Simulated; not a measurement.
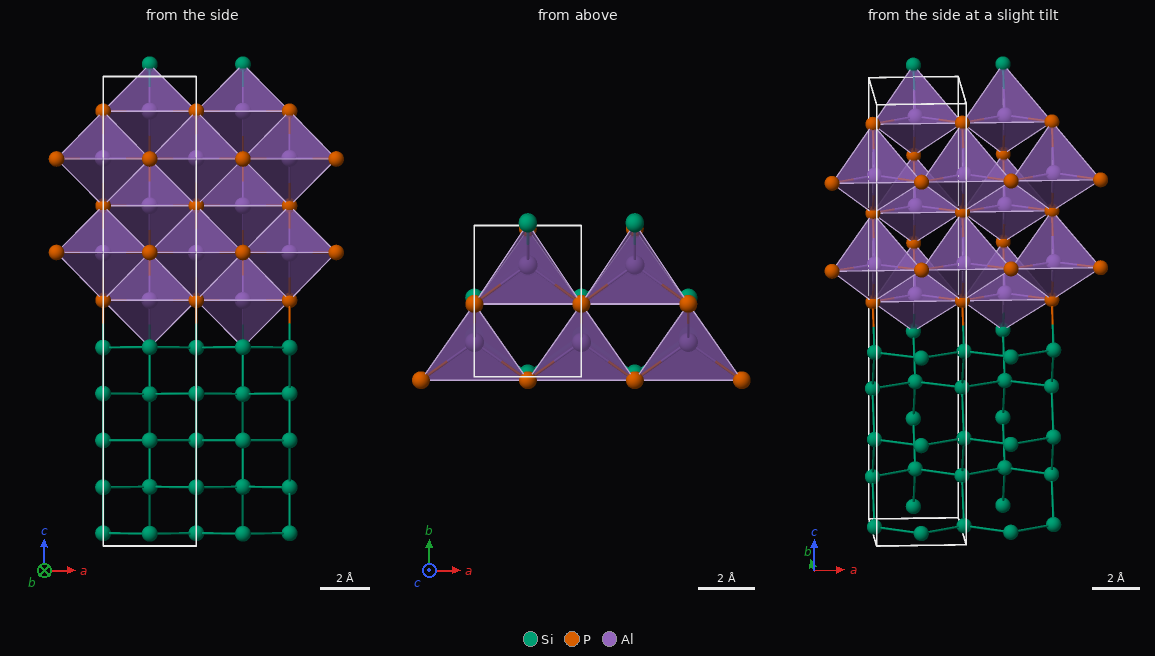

A polyhedral picture of a periodic stack of two materials, seen from the side, from above and from the side at a slight tilt; the box is the simulation cell in a reduced setting, and 2×1 cells are drawn in the plane (a layer on the cell's face shows at both ends).

What is joined to what, and on which faces?

Si (1 1 0) (Fd-3m, 10 atoms) and AlP (1 1 0) (F-43m, 10 atoms).

Give the in-plane cell and the period of the stack.

The in-plane vectors are 3.85 and 5.44 Å long, those of Si, to which AlP is strained; the stack repeats after 19.4 Å.

The atoms and the stacking vector were relaxed with the program, DFT r2SCAN, scalar-relativistic, plane waves, PAW, the in-plane cell held. The two parents, named as they started, are listed structures, not always the stable forms, and thin layers can change their stacking on relaxation.

Run time: the r2SCAN cell relaxation behind this (20 atoms in its input) needed 5.9 min on 2 threads of Intel Xeon Platinum 8259CL (Skylake/Cascade Lake), with a peak memory of 2.2 GiB. The host was shared, so the time is rough. The program was a development build.
